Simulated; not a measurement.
# Zone-centre vibrations of AlN

AlN (space group Fm3̄m, No. 225), a = 3.999 Å. The modes were computed with LDA by linear response. Each line is drawn with a width of 10 cm⁻¹, chosen for the plot; the lines are those of transverse modes, and the longitudinal ones of polar modes lie higher.

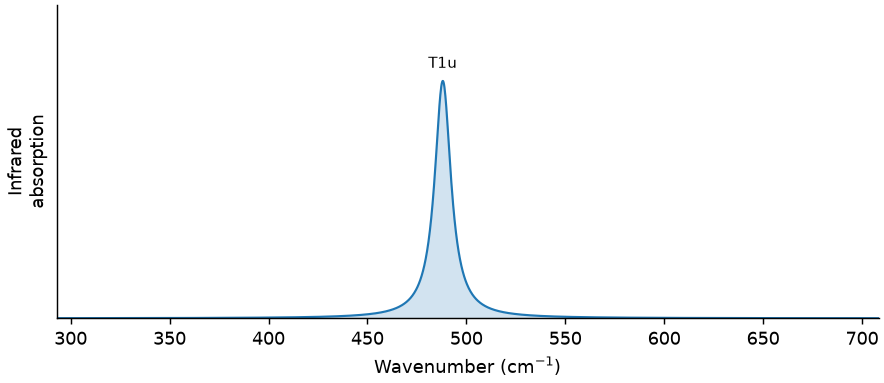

With two atoms in the primitive cell there are 3 optical modes. The two transverse ones lie at 488.1 cm⁻¹; the longitudinal one is lifted by its electric field. No mode appears in both spectra, as must be in a crystal with inversion symmetry. The vibrations raise the dielectric constant from 4.94 (electrons alone) to 16.92. By the Lyddane–Sachs–Teller relation the longitudinal partner of the single infrared mode then lies at 903 cm⁻¹.

AlN normally takes another structure (P6₃mc).

The run (DFPT phonons and Raman tensors, LDA, AlN, 2 atoms, k-mesh 8×8×8, cutoff 1142.9 eV) took 2.8 min on 2 threads of Arm Neoverse N1, shared host.
